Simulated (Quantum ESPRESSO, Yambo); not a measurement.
# Gap slopes of CaF2 (Fluorite) from G0W0 (hydrostatic strain), part 2 of 2

Does PBE give the same change of gap under hydrostatic strain as G0W0? The case is CaF2 (Fluorite).

Quantum ESPRESSO 7.5 and Yambo 5.3.0; PBE and many-body steps on it, plane waves. Known limits of the many-body steps: not at the basis limit; coarse k mesh.

So far. Step 6 (G0W0, strain -1 %): The gap on the mesh goes from 7.52 eV to 10.51 eV, a correction of +2.99 eV.

## Step 7: G0W0, strain +1 %

Level of this step: G0W0 on PBE, plane waves, norm-conserving pseudopotentials (Yambo).

The cell differs from the one that the last finished run ended in (a 3.824 → 3.901 Å, b 3.824 → 3.901 Å, c 3.824 → 3.901 Å).

gw3.in reads:

```
HF_and_locXC
gw0
dyson
ppa
em1d
rim_cut
RandQpts= 1000000
RandGvec= 1 RL
EXXRLvcs= 72 Ry
VXCRLvcs= 288 Ry
Chimod= "HARTREE"
% BndsRnXp
 1 | 181 |
%
NGsBlkXp= 339 RL
% LongDrXp
 1 | 1 | 1 |
%
% GbndRnge
 1 | 181 |
%
DysSolver= "n"
ExtendOut
PPAPntXp= 27.21138 eV
% QPkrange
 7 | 7 | 11 | 14 |
 1 | 1 | 11 | 14 |
%
```

On the command line:

```console
$ OMP_NUM_THREADS=1 mpirun -n 4 yambo -F gw3.in -J gw3 -C gw3 > gw3.log
```

The program printed:

```text
 Yambo, version 5.3.0

 [02] CORE Variables Setup
 =========================

  [... cell, symmetries and grids as in the set-up ...]

  [02.05] Energies & Occupations
  ==============================

  [X] === General ===
  [X] Electronic Temperature                        :  0.000000  0.000000 [eV K]
  [X] Bosonic    Temperature                        :  0.000000  0.000000 [eV K]
  [X] Finite Temperature mode                       : no
  [X] El. density                                   :  0.57181E+24 [cm-3]
[...]
QP @ state[ 1 ] b range                          :  11  14
   QP @ state[ 2 ] K range                          :   7   7
   QP @ state[ 2 ] b range                          :  11  14
   GF energies kind                                 : Perdew, Burke & Ernzerhof(X)+Perdew, Burke & Ernzerhof(C)
   GF WF`s kind                                     : Perdew, Burke & Ernzerhof(X)+Perdew, Burke & Ernzerhof(C)
   Xs energies kind                                 : Perdew, Burke & Ernzerhof(X)+Perdew, Burke & Ernzerhof(C)
   Xs WF`s kind                                     : Perdew, Burke & Ernzerhof(X)+Perdew, Burke & Ernzerhof(C)

 [11] Game Over & Game summary
```

This step gave:

```
G0W0 gap on the points computed              : 10.16 eV
starting gap on the mesh                     : 7.154 eV
k of the valence top                         : 0, -0.5, -0.5
k of the conduction bottom                   : 0, 0, 0
least direct G0W0 gap on the computed points : 10.47 eV
```

The gap on the mesh goes from 7.15 eV to 10.16 eV, a correction of +3.00 eV.

Again on this cell's own states.

## Step 8: G0W0, strain -2 %

The cell differs from the one that the last finished run ended in (a 3.901 → 3.785 Å, b 3.901 → 3.785 Å, c 3.901 → 3.785 Å).

gw4.in is the same as gw3.in of step 7.

On the command line:

```console
$ OMP_NUM_THREADS=1 mpirun -n 4 yambo -F gw4.in -J gw4 -C gw4 > gw4.log
```

The program printed:

```text
 Yambo, version 5.3.0

 [02] CORE Variables Setup
 =========================

  [... cell, symmetries and grids as in the set-up ...]

  [02.05] Energies & Occupations
  ==============================

  [X] === General ===
  [X] Electronic Temperature                        :  0.000000  0.000000 [eV K]
  [X] Bosonic    Temperature                        :  0.000000  0.000000 [eV K]
  [X] Finite Temperature mode                       : no
  [X] El. density                                   :  0.62595E+24 [cm-3]
[...]
QP @ state[ 1 ] b range                          :  11  14
   QP @ state[ 2 ] K range                          :   7   7
   QP @ state[ 2 ] b range                          :  11  14
   GF energies kind                                 : Perdew, Burke & Ernzerhof(X)+Perdew, Burke & Ernzerhof(C)
   GF WF`s kind                                     : Perdew, Burke & Ernzerhof(X)+Perdew, Burke & Ernzerhof(C)
   Xs energies kind                                 : Perdew, Burke & Ernzerhof(X)+Perdew, Burke & Ernzerhof(C)
   Xs WF`s kind                                     : Perdew, Burke & Ernzerhof(X)+Perdew, Burke & Ernzerhof(C)

 [11] Game Over & Game summary
```

This step gave:

```yaml
g0w0_gap_on_the_points_computed: 10.69 eV
starting_gap_on_the_mesh: 7.706 eV
k_of_the_valence_top: 0, -0.5, -0.5
k_of_the_conduction_bottom: 0, 0, 0
least_direct_g0w0_gap_on_the_computed_points: 11.03 eV
```

The gap on the mesh goes from 7.71 eV to 10.69 eV, a correction of +2.99 eV.

Again on this cell's own states.

## Step 9: G0W0, strain +2 %

The cell differs from the one that the last finished run ended in (a 3.785 → 3.939 Å, b 3.785 → 3.939 Å, c 3.785 → 3.939 Å).

gw5.in is the same as gw4.in of step 8.

On the command line:

```console
$ OMP_NUM_THREADS=1 mpirun -n 4 yambo -F gw5.in -J gw5 -C gw5 > gw5.log
```

The program printed:

```text
 Yambo, version 5.3.0

 [02] CORE Variables Setup
 =========================

  [... cell, symmetries and grids as in the set-up ...]

  [02.05] Energies & Occupations
  ==============================

  [X] === General ===
  [X] Electronic Temperature                        :  0.000000  0.000000 [eV K]
  [X] Bosonic    Temperature                        :  0.000000  0.000000 [eV K]
  [X] Finite Temperature mode                       : no
  [X] El. density                                   :  0.55516E+24 [cm-3]
[...]
QP @ state[ 1 ] b range                          :  11  14
   QP @ state[ 2 ] K range                          :   7   7
   QP @ state[ 2 ] b range                          :  11  14
   GF energies kind                                 : Perdew, Burke & Ernzerhof(X)+Perdew, Burke & Ernzerhof(C)
   GF WF`s kind                                     : Perdew, Burke & Ernzerhof(X)+Perdew, Burke & Ernzerhof(C)
   Xs energies kind                                 : Perdew, Burke & Ernzerhof(X)+Perdew, Burke & Ernzerhof(C)
   Xs WF`s kind                                     : Perdew, Burke & Ernzerhof(X)+Perdew, Burke & Ernzerhof(C)

 [11] Game Over & Game summary
```

This step gave:

* G0W0 gap on the points computed: 9.999 eV
* starting gap on the mesh: 6.982 eV
* k of the valence top: 0, -0.5, -0.5
* k of the conduction bottom: 0, 0, 0
* least direct G0W0 gap on the computed points: 10.31 eV

The gap on the mesh goes from 6.98 eV to 10.00 eV, a correction of +3.02 eV.

Again on this cell's own states.

## Step 10: The series

One mesh (4×4×4), Godby-Needs plasmon pole, 181 bands in every cell; hydrostatic strain per length. Fractional positions are the same in all cells.

| strain (%) | PBE gap (eV) | G0W0 gap (eV) | least direct G0W0 gap (eV) | G0W0 edges |
| --- | --- | --- | --- | --- |
| -2 | 7.706 | 10.693 | 11.029 | (0.000, -0.500, -0.500) to Γ |
| -1 | 7.515 | 10.509 | 10.838 | (0.000, -0.500, -0.500) to Γ |
| +0 | 7.332 | 10.339 | 10.660 | (0.000, -0.500, -0.500) to Γ |
| +1 | 7.154 | 10.158 | 10.472 | (0.000, -0.500, -0.500) to Γ |
| +2 | 6.982 | 9.999 | 10.308 | (0.000, -0.500, -0.500) to Γ |

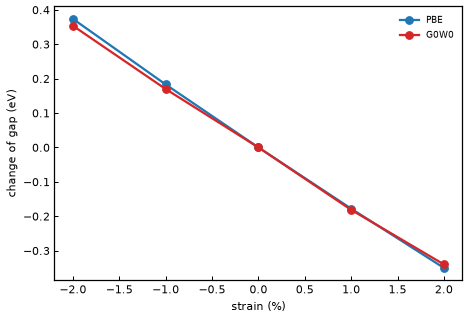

The change of gap against strain.

## Step 11: What came out

| Property | Result |
| --- | --- |
| slope under compression | −187 (PBE) and −177 (G0W0) meV per % |
| slope under tension | −175 (PBE) and −170 (G0W0) meV per % |
| GW settings, unstrained cell | 4×4×4 mesh, 181 bands |
| known limits | not at the basis limit; coarse k mesh |

In words: On the side of compression the slopes of gap against strain are −187 (PBE) and −177 (G0W0) meV per %. On the side of tension the slopes of gap against strain are −175 (PBE) and −170 (G0W0) meV per %. One line through all points gives volume deformation potentials of -6.03 eV (PBE) and -5.80 eV (G0W0). The G0W0 steps are uneven, so the two slopes carry basis noise. Gaps are read on the mesh, so a valley between its points is missed. Bands and cutoff are finite, so the gap is not at the basis limit. The miss can reach some tenths of an eV and take either sign; the mesh is an error of its own. In the G0W0 run levels were corrected at 2 k points alone, so a gap called «on the mesh» is the least over those, and an edge elsewhere would be missed. The 4×4×4 mesh is coarse for this cell, which bears on the long-range parts of exchange and screening.

[Paths, hosts, dates, memory and timing lines, banners, echoed tables and standing remarks are left out of the program output.]

[Logs are printed without paths, hosts, clocks, repeated set-up lines and the standing remarks that a program may print on its own settings, such as how far it seeks lower states.]

[Runs of the session that timed out or met a known fault of the program may be left out.]

[Hosts, paths, dates, database ids (printed as entryN), source tags and the programs' standing remarks are cut or masked in the printed files.]
